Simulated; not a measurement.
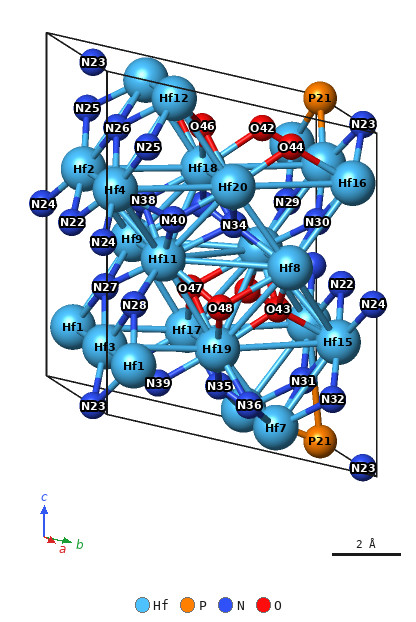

The structure (ball-and-stick view of the cell of the calculation, seen slightly off an axis; atoms are numbered from 1 in the order of the input). An atom can appear more than once, as a periodic image.

# Run report: Hf$_{20}$PN$_{19}$O$_{8}$, single-point calculation (part 1 of 3)

Hf$_{20}$PN$_{19}$O$_{8}$ (defect cell, 48 atoms in the cell), computed with DFT PBE, scalar-relativistic, plane waves, PAW, spin-polarised.

The structure derives from a Materials Project entry. Figures and captions count atoms from 1; the log counts them from 0 in places.

The input
```yaml
crystal:
  lattice:
    - [0.0, -6.138284, 0.0]
    - [2.680269, 1.534571, 8.822701]
    - [-10.359552, 0.0, 0.0]
  atoms:
    - { symbol: Hf, position: [0.0103279098, 0.0959810533, 0.1606173101], spin: 0.2 }
    - { symbol: Hf, position: [0.2704413134, 0.0769976585, 0.6470445432] }
    - { symbol: Hf, position: [0.5370339271, 0.0961027957, 0.1625031862], spin: 0.2 }
    - { symbol: Hf, position: [0.771230753, 0.082394829, 0.6445265098] }
    - { symbol: Hf, position: [0.173171503, 0.6916529795, 0.0456654142] }
    - { symbol: Hf, position: [0.424281231, 0.69680274, 0.544074258] }
    - { symbol: Hf, position: [0.6754346, 0.6985315778, 0.0517072697] }
    - { symbol: Hf, position: [0.9256329811, 0.6950749034, 0.5446308987] }
    - { symbol: Hf, position: [0.0787057629, 0.3009749922, 0.4608948076] }
    - { symbol: Hf, position: [0.3253276361, 0.2958850977, 0.9519450401] }
    - { symbol: Hf, position: [0.5745154151, 0.3044610786, 0.4603101963] }
    - { symbol: Hf, position: [0.8207583188, 0.2890240924, 0.9528765168] }
    - { symbol: Hf, position: [0.2307225472, 0.9199415804, 0.3451640762] }
    - { symbol: Hf, position: [0.4928294672, 0.9161978541, 0.8365371316], spin: 0.2 }
    - { symbol: Hf, position: [0.7301525726, 0.9167808636, 0.3461190045] }
    - { symbol: Hf, position: [0.9681084241, 0.9174569055, 0.8363405839], spin: 0.2 }
    - { symbol: Hf, position: [0.1240434077, 0.4937659534, 0.2365379814] }
    - { symbol: Hf, position: [0.3755541199, 0.4952697193, 0.7380602705] }
    - { symbol: Hf, position: [0.6239929498, 0.4935703564, 0.2367762586] }
    - { symbol: Hf, position: [0.8731508841, 0.4947971004, 0.7390755035] }
    - { symbol: P, position: [0.2407360642, 0.9603201131, 0.0094962291], spin: 0.2 }
    - { symbol: "N", position: [0.495810715, 0.9823931738, 0.4997760995] }
    - { symbol: "N", position: [0.7514927581, 1.0038529647, -0.0013029996] }
    - { symbol: "N", position: [0.9982586179, 0.9867885574, 0.4991555912] }
    - { symbol: "N", position: [0.0364735694, 0.1428420451, 0.8091548206] }
    - { symbol: "N", position: [0.5357962168, 0.1404067015, 0.8089371745] }
    - { symbol: "N", position: [0.2886969626, 0.1524643847, 0.3193309674] }
    - { symbol: "N", position: [0.7878053123, 0.1483841817, 0.3226155578] }
    - { symbol: "N", position: [0.2112257965, 0.8450717925, 0.6841202367] }
    - { symbol: "N", position: [0.7121795691, 0.8429587112, 0.6819703455] }
    - { symbol: "N", position: [0.4662571856, 0.8458894432, 0.1918687411] }
    - { symbol: "N", position: [0.9583513711, 0.844947417, 0.1922402754] }
    - { symbol: "N", position: [0.1382164377, 0.5499606812, 0.6130015827] }
    - { symbol: "N", position: [0.6386192591, 0.5512074218, 0.612532764] }
    - { symbol: "N", position: [0.388095843, 0.5514021866, 0.1141914539] }
    - { symbol: "N", position: [0.888582628, 0.5505664648, 0.1140917873] }
    - { symbol: "N", position: [0.0745005884, 0.2851298621, 0.0953362634] }
    - { symbol: "N", position: [0.3228162516, 0.2842486184, 0.6002015234] }
    - { symbol: "N", position: [0.5690661556, 0.2848953644, 0.0947818282] }
    - { symbol: "N", position: [0.8211230546, 0.2851478404, 0.5990657882] }
    - { symbol: O, position: [0.1763033172, 0.7054061637, 0.3960769892] }
    - { symbol: O, position: [0.4378025765, 0.7016075155, 0.8982126529] }
    - { symbol: O, position: [0.6777607551, 0.7042242702, 0.3976161407] }
    - { symbol: O, position: [0.9139799692, 0.7021326389, 0.8977108567] }
    - { symbol: O, position: [0.1122444416, 0.4472843601, 0.8771809034] }
    - { symbol: O, position: [0.6114508485, 0.4401738672, 0.8755176254] }
    - { symbol: O, position: [0.3626230115, 0.4521065971, 0.3791071278] }
    - { symbol: O, position: [0.8643241177, 0.449672729, 0.377272983] }
magnetization:
  spin_polarized: true
basis:
  ecutwfc: 420
  fft_grid_basis: typed
kpoints:
  mp_grid: { grid: [2, 2, 1] }
hamiltonian:
  xc: pbe
  pseudopotentials: { kind: paw }
scf:
  occupations: { method: gaussian, width: 0.05 }
output:
  forces: true
  stress: false
  eigenvalues: true
  bader: true
  write_density: true
  volumetric_format: npy
  populations: true
```

Machine: 4 threads of Arm Neoverse N1, 98 GiB of memory available, shared host.

Launched with:
```bash
dft run input.yaml --threads 4 --pin off --max-ram 10240MiB --backend cpu --events-out ev --progress --plain --runs-dir out
```

What the program printed
```
Engine: dft, aarch64-unknown-linux-gnu
Pseudopotentials: kind: paw
Pseudopotential: Hf, paw, valence charge 26, recommended cutoff 420 eV (normal), Hf.paw
Pseudopotential: P, paw, valence charge 5, recommended cutoff 420 eV (normal), P.paw
Pseudopotential: N, paw, valence charge 5, recommended cutoff 420 eV (normal), N.paw
Pseudopotential: O, paw, valence charge 6, recommended cutoff 420 eV (normal), O.paw
Functional definition: PBE
  parameter kappa = 0.804
  parameter beta = 0.06672455060314922
  exchange = pbe_x(kappa = kappa, mu = beta*pi^2/3)
  correlation = pbe_c(beta = beta)
Crystal: 48 atoms, lattice volume = 561.034 Å³
Basis set: ecut = 420 eV, 10957 PW (Γ), exchange–correlation on 90×128×144 points (8 copies of the dense FFT grid, shifted against one another)
Bands: 402, of which v1, the nominal top of the filled ones, is band 334 counted from 1 (333 counted from 0)
Symmetry: 1 space group operations
Space group: P1 (ITA 1), of the structure as read, at distance tolerance 8.2e-5 Å
Magnetic group: BNS 1.1 (UNI 1), of the structure as read, at distance tolerance 8.2e-5 Å
k-points: 4
Non-local potential: Hf, projectors of the file, l = 0: 3, l = 1: 2, l = 2: 2, l = 3: 3
Non-local potential: P, projectors of the file, l = 0: 2, l = 1: 2, l = 2: 2
Non-local potential: N, projectors of the file, l = 0: 2, l = 1: 2, l = 2: 1
Non-local potential: O, projectors of the file, l = 0: 2, l = 1: 2, l = 2: 1
PAW form: soft (Blöchl's): semilocal exchange-correlation on the pseudo side does not see the compensation charge
PAW one-centre angular grid: Hf, 590 points (default); XC on 64 Gauss nodes
PAW one-centre angular grid: P, 110 points (default); XC on 64 Gauss nodes
PAW one-centre angular grid: N, 110 points (default); XC on 64 Gauss nodes
PAW one-centre angular grid: O, 110 points (default); XC on 64 Gauss nodes
Initial density: superposition of atomic densities (chi_scale 0.1, normalization cell, long waves kept (reshape's long-wave potential 0.95 eV rms))
Starting moments: Σ|m| = 1 μB on 5 of 48 sites
Initial wavefunctions: pseudopotential atomic-orbital guess
Functional: x = pbe(κ = 0.804, μ = 0.2195149727645171), c = pbe(β = 0.06672455060314922)
SCF iter   1: F=—  HF=-327126.044717 eV  |F-HF|=—  |Δ(HF+E_count)|=         —  Δρ=7.52e-2 (↑7.47e-2 ↓7.52e-2)  dr2=3.43e2  dr2_m=1.65e-2  M=0.311 μB ∫|m|=0.384 μB  β_m=0.30  ethr=3.10e-3  ⟨swp⟩=6.0  Hψ=10276  notcnv=0  defer=192
Mixer restart at iter 1: flushing history
preconditioner: auto → Kerker (q_TF=auto, 2.809 Å⁻¹)  [metal: Δε(μ)=0.019 eV  Ē_g=18.001 eV  σ=0.050 eV  W_gap=0.21  n_scr=222 (ndim 8)  ℏωp=39.3 eV  f_vac=0.000  D(μ)=22.00/eV (n_scr^D=170)]
spin=Collinear: Kerker preconditioning applied to the charge; magnetization (m = ρ↑ − ρ↓) channel mixes plain (no charge-response kernel on spin).
SCF iter   2: F=—  HF=-327106.489811 eV  |F-HF|=—  |Δ(HF+E_count)|=    1.96e1  Δρ=3.23e-2 (↑3.16e-2 ↓3.23e-2)  dr2=1.07e2  dr2_m=8.81e-3  M=0.335 μB ∫|m|=0.370 μB  β_m=0.38  ethr=3.10e-3  ⟨swp⟩=2.2  Hψ=5814  notcnv=0  defer=468
SCF iter   3: F=—  HF=-327100.936458 eV  |F-HF|=—  |Δ(HF+E_count)|=    5.55e0  Δρ=2.02e-2 (↑1.96e-2 ↓2.02e-2)  dr2=6.06e1  dr2_m=3.69e-3  M=0.135 μB ∫|m|=0.187 μB  β_m=0.50  ethr=3.10e-3  ⟨swp⟩=2.0  Hψ=3821  notcnv=0  defer=486
SCF iter   4: F=—  HF=-327093.500508 eV  |F-HF|=—  |Δ(HF+E_count)|=    7.44e0  Δρ=9.41e-3 (↑9.41e-3 ↓9.38e-3)  dr2=1.75e1  dr2_m=3.28e-4  M=0.043 μB ∫|m|=0.069 μB  β_m=0.60  ethr=3.10e-3  ⟨swp⟩=2.5  Hψ=3940  notcnv=0  defer=486
SCF iter   5: F=—  HF=-327090.971808 eV  |F-HF|=—  |Δ(HF+E_count)|=    2.53e0  Δρ=7.06e-3 (↑7.06e-3 ↓7.04e-3)  dr2=3.33e0  dr2_m=3.71e-4  M=0.014 μB ∫|m|=0.036 μB  β_m=0.68  ethr=2.63e-3  ⟨swp⟩=2.8  Hψ=3808  notcnv=0  defer=470
SCF iter   6: F=—  HF=-327091.191301 eV  |F-HF|=—  |Δ(HF+E_count)|=   2.19e-1  Δρ=3.88e-3 (↑3.88e-3 ↓3.86e-3)  dr2=1.07e0  dr2_m=3.48e-5  M=0.015 μB ∫|m|=0.024 μB  β_m=0.67  ethr=4.99e-4  ⟨swp⟩=2.0  Hψ=5082  notcnv=0  defer=470
SCF iter   7: F=—  HF=-327091.016492 eV  |F-HF|=—  |Δ(HF+E_count)|=   1.75e-1  Δρ=1.94e-3 (↑1.94e-3 ↓1.91e-3)  dr2=3.45e-1  dr2_m=2.93e-5  M=0.013 μB ∫|m|=0.018 μB  β_m=0.73  ethr=1.61e-4  ⟨swp⟩=2.0  Hψ=5411  notcnv=0  defer=470
SCF iter   8: F=—  HF=-327090.997981 eV  |F-HF|=—  |Δ(HF+E_count)|=   1.85e-2  Δρ=1.19e-3 (↑1.19e-3 ↓1.18e-3)  dr2=9.23e-2  dr2_m=3.06e-6  M=0.011 μB ∫|m|=0.014 μB  β_m=0.69  ethr=5.17e-5  ⟨swp⟩=2.0  Hψ=5993  notcnv=0  defer=478
SCF iter   9: F=—  HF=-327090.986230 eV  |F-HF|=—  |Δ(HF+E_count)|=   1.18e-2  Δρ=5.58e-4 (↑5.58e-4 ↓5.54e-4)  dr2=1.46e-2  dr2_m=1.51e-6  M=0.008 μB ∫|m|=0.010 μB  β_m=0.84  ethr=1.38e-5  ⟨swp⟩=2.0  Hψ=5810  notcnv=0  defer=478
SCF iter  10: F=—  HF=-327090.984583 eV  |F-HF|=—  |Δ(HF+E_count)|=   1.65e-3  Δρ=2.46e-4 (↑2.46e-4 ↓2.45e-4)  dr2=1.86e-3  dr2_m=7.86e-8  M=0.005 μB ∫|m|=0.006 μB  β_m=0.84  ethr=2.19e-6  ⟨swp⟩=2.0  Hψ=5770  notcnv=0  defer=478
SCF iter  11: F=—  HF=-327090.984787 eV  |F-HF|=—  |Δ(HF+E_count)|=   2.03e-4  Δρ=1.50e-4 (↑1.50e-4 ↓1.50e-4)  dr2=8.67e-4  dr2_m=5.68e-8  M=0.004 μB ∫|m|=0.005 μB  β_m=0.76  ethr=2.78e-7  ⟨swp⟩=2.0  Hψ=5818  notcnv=0  defer=478
SCF iter  12: F=—  HF=-327090.984646 eV  |F-HF|=—  |Δ(HF+E_count)|=   1.41e-4  Δρ=7.06e-5 (↑7.06e-5 ↓7.02e-5)  dr2=2.83e-4  dr2_m=2.95e-8  M=0.003 μB ∫|m|=0.004 μB  β_m=0.77  ethr=1.30e-7  ⟨swp⟩=2.0  Hψ=5888  notcnv=0  defer=478
SCF iter  13: F=—  HF=-327090.984605 eV  |F-HF|=—  |Δ(HF+E_count)|=   4.11e-5  Δρ=4.93e-5 (↑4.93e-5 ↓4.90e-5)  dr2=1.06e-4  dr2_m=1.52e-8  M=0.003 μB ∫|m|=0.003 μB  β_m=0.69  ethr=4.23e-8  ⟨swp⟩=2.0  Hψ=5860  notcnv=0  defer=478
SCF iter  14: F=—  HF=-327090.984584 eV  |F-HF|=—  |Δ(HF+E_count)|=   2.06e-5  Δρ=2.21e-5 (↑2.21e-5 ↓2.19e-5)  dr2=3.09e-5  dr2_m=8.95e-9  M=0.002 μB ∫|m|=0.003 μB  β_m=0.72  ethr=1.59e-8  ⟨swp⟩=2.0  Hψ=5744  notcnv=0  defer=478
SCF iter  15: F=—  HF=-327090.984607 eV  |F-HF|=—  |Δ(HF+E_count)|=   2.26e-5  Δρ=1.30e-5 (↑1.30e-5 ↓1.28e-5)  dr2=9.25e-6  dr2_m=5.00e-9  M=0.002 μB ∫|m|=0.002 μB  β_m=0.70  ethr=4.63e-9  ⟨swp⟩=2.0  Hψ=5237  notcnv=0  defer=478
SCF iter  16: F=—  HF=-327090.984606 eV  |F-HF|=—  |Δ(HF+E_count)|=   6.86e-7  Δρ=5.42e-6 (↑5.34e-6 ↓5.42e-6)  dr2=2.48e-6  dr2_m=2.53e-9  M=0.001 μB ∫|m|=0.001 μB  β_m=0.77  ethr=1.38e-9  ⟨swp⟩=2.0  Hψ=5744  notcnv=0  defer=478
SCF iter  17: F=—  HF=-327090.984606 eV  |F-HF|=—  |Δ(HF+E_count)|=   1.31e-7  Δρ=4.22e-6 (↑4.22e-6 ↓4.20e-6)  dr2=1.05e-6  dr2_m=1.40e-9  M=0.001 μB ∫|m|=0.001 μB  β_m=0.70  ethr=3.72e-10  ⟨swp⟩=2.0  Hψ=5768  notcnv=0  defer=478
SCF iter  18: F=—  HF=-327090.984606 eV  |F-HF|=—  |Δ(HF+E_count)|=   1.47e-7  Δρ=2.40e-6 (↑2.38e-6 ↓2.40e-6)  dr2=5.84e-7  dr2_m=8.84e-10  M=0.001 μB ∫|m|=0.001 μB  β_m=0.76  ethr=1.57e-10  ⟨swp⟩=2.0  Hψ=5824  notcnv=0  defer=478
SCF iter  19: F=—  HF=-327090.984606 eV  |F-HF|=—  |Δ(HF+E_count)|=   5.38e-8  Δρ=1.34e-6 (↑1.33e-6 ↓1.34e-6)  dr2=2.36e-7  dr2_m=4.52e-10  M=0.000 μB ∫|m|=0.001 μB  β_m=0.88  ethr=8.75e-11  ⟨swp⟩=1.0  Hψ=3216  notcnv=0  defer=478
SCF iter  20: F=-327090.984606 eV  HF=-327090.984606 eV  |F-HF|=7.92e-8  |Δ(HF+E_count)|=   9.43e-9  Δρ=1.04e-6 (↑1.04e-6 ↓1.03e-6)  dr2=5.08e-8  dr2_m=1.55e-10  M=0.000 μB ∫|m|=0.000 μB  ethr=1.50e-11  ⟨swp⟩=11.9  Hψ=16084  notcnv=0
SCF 1 converged in 20 iterations: F = -327090.984606 eV  dr2 = 5.08e-8
  greatest PAW one-centre occupation: 0.999 electrons in one spin orbital (limit 2), on the Hf atom at site 16 (counted from 0), in its partial waves of l = 0
```

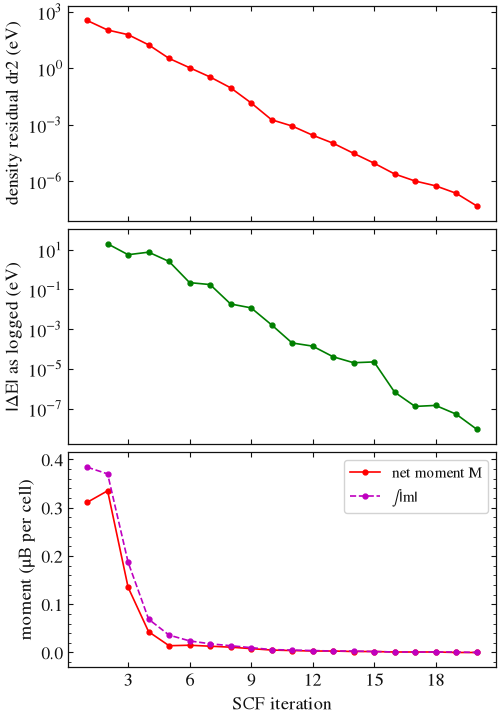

Convergence of the self-consistent field: density residual dr2, size of the energy change and magnetic moment against the SCF iteration. The residual falls at every step. The net moment goes from 0.3 to 0.0 μB per cell, and ∫|m| falls to zero.

```
WARN: the starting moments were not kept: the SCF closed with an absolute magnetisation of 3.4e-4 μB, where they sum to 1 μB in size (5 sites). That is at most 0.1 of that sum. Measured as dr2_m measures the in/out step, that magnetisation stands 2.1e-9 eV from none, at or under the dr2_threshold of 1.0e-7 eV: it is no larger than a step whose dr2_m would equal this threshold. The system may hold no moment; this SCF shows only that its start led to no more than that. To try another start: raise the starting moments (crystal.atoms[].spin, magnetization.per_species, magnetization.initial_magnetization, or on a non-collinear deck that types none of these the spinor_matrix: blocks that start its atoms; where the total moment is fixed, keep their sum and leave initial_magnetization as it is; typed ones take the place of any that the run laid by itself, positive ones on a crystal's lanthanoids without a Hubbard term where scf.initial_density.shell_occupations: [] is typed) or, if the notice of its spin-set hold's release reads "site moments contracting" or "site moments show no strong build", lengthen the hold (scf.mixing.spin_hold: { on: { confirm: 4 } }). Each may lead to a state that holds a moment. A second SCF, from the converged charge density, with the starting moments and any scf.initial_density.shell_occupations laid on it anew, would have followed, and was not run: the deck does not ask for one (magnetization.retry_lost_moments is false, the default). To let it run, set magnetization.retry_lost_moments: true and run the deck again, where that key's refused combinations let it; where memory then withholds it, that run's warning says so.
SCF converged after 20 iterations
Magnetization: 0.0003 μB (334.0001 up, 333.9999 down)
Absolute magnetization: 0.0003 μB (∫|ρ↑−ρ↓|, with the PAW one-centre terms)
Spin contamination: 0.0000 ħ² per cell (⟨S²⟩ above its minimum at these occupations)
Per-site moments (μB) at R_I (Å): [(1.5359119815698843e-6, 0.8449439108915374), (2.077145447075923e-6, 0.8678843276571837), (6.538678063955685e-6, 0.8495231854181033), (2.5813279052730157e-6, 0.848278076897161), (-7.64552105810477e-7, 0.9235347152931521), (4.890596361354319e-6, 0.8992753433049105), (6.9896113944735e-6, 0.8939946906578689), (4.422340516609609e-6, 0.8999006610595608), (5.751279558918725e-7, 0.8807356026756029), (5.291743557049552e-6, 0.8824221021853825), (1.4073313254955655e-5, 0.8831852786156007), (4.600627740512893e-6, 0.8810970378148966), (4.066469339137423e-7, 0.8935759379925207), (3.335382292319056e-6, 0.8769444570383547), (4.1003848255572935e-6, 0.8894286081408517), (3.7194332486459742e-6, 0.876259368527803), (-2.05566024075297e-7, 0.8458791127630099), (4.689775203687708e-6, 0.8464016116050016), (1.143856115878275e-5, 0.8474879036226459), (4.349323105052034e-6, 0.8464561593394059), (1.805110607028988e-7, 0.9682507070225879), (-5.840901279775443e-7, 0.8896356007224621), (-2.032187537829146e-7, 0.903543913101965), (-5.123040038510072e-7, 0.8891044825928512), (-6.097085557647676e-7, 0.8984650266008147), (2.621100674869128e-7, 0.8948461787276651), (-5.852059090711025e-7, 0.9225780979083265), (-8.67583374823698e-7, 0.8892896522866955), (3.3177893517751415e-7, 0.9122901902737209), (-3.9816684440242775e-7, 0.876259368527803), (2.335574428260267e-7, 0.8901674236020501), (-5.080965050249159e-7, 0.8894286081408517), (2.358142985513229e-6, 0.8930003933866186), (-1.824034249284845e-6, 0.8928182820680854), (5.56430557882908e-7, 0.8874672232980518), (8.894394218611784e-7, 0.8864555451656313), (1.1292943359013113e-6, 0.8449439108915374), (-2.0877669760531775e-7, 0.8464016116050016), (-1.2881089084243285e-6, 0.8474879036226459), (-4.540662640418883e-7, 0.8464561593394059), (1.0016229532753982e-6, 0.8909336273862475), (8.239979347097613e-8, 0.8790925366946292), (-1.0237927155995934e-6, 0.8912072198853059), (1.1199416905741268e-7, 0.8783240678296677), (7.941438955740588e-7, 0.9202091104165041), (-1.0251447736446347e-6, 0.9208730508348639), (1.6446116663712497e-7, 0.9218962517610084), (9.288315153350782e-7, 0.9192309788469744)]
Free energy (F): -327090.984606 eV
Harris-Foulkes:  -327090.984606 eV  (|F-HF|=7.92e-8)
Internal energy: -327090.972211 eV  (E = F + TS)
E sigma→0 (E₀):  -327090.978408 eV
Entropy (-TS):   -0.012395 eV (-0.258 meV/atom)
Fermi energy:    20.255265 eV
--- Per-component energies (eV) ---
  E_band       = 1952.825177
  E_kinetic    = 12448.514370
  E_local      = -106484.997006  (includes V_loc(G=0)·N_el)
  E_nonlocal   = -23578.216411
  E_hartree    = 49693.552207
  E_xc         = -7820.051262
  E_vxc        = -7625.261482  (∫ρ·V_xc dr)
  E_paw        = -142806.631677  (= ΣΔE_a)
  E_vpaw       = 27805.656214  (= ΣTr[D̂ρ^β])
  E_aug_tail   = 0.021424  (compensation charges beyond the density's cutoff)
  E_ewald      = -108543.163856
  E_smearing   = -0.012395  (= −TS)
  E_closure    = 0.000000  (closes the sum)
  Σ components = -327090.984606   (vs F -327090.984606, Δ=0.00e0)
```

Time and hardware: the run behind this (48 atoms in its input) took 7.4 min of wall time on 4 threads of Arm Neoverse N1. The machine was shared, so the time is rough. The program was a development build.
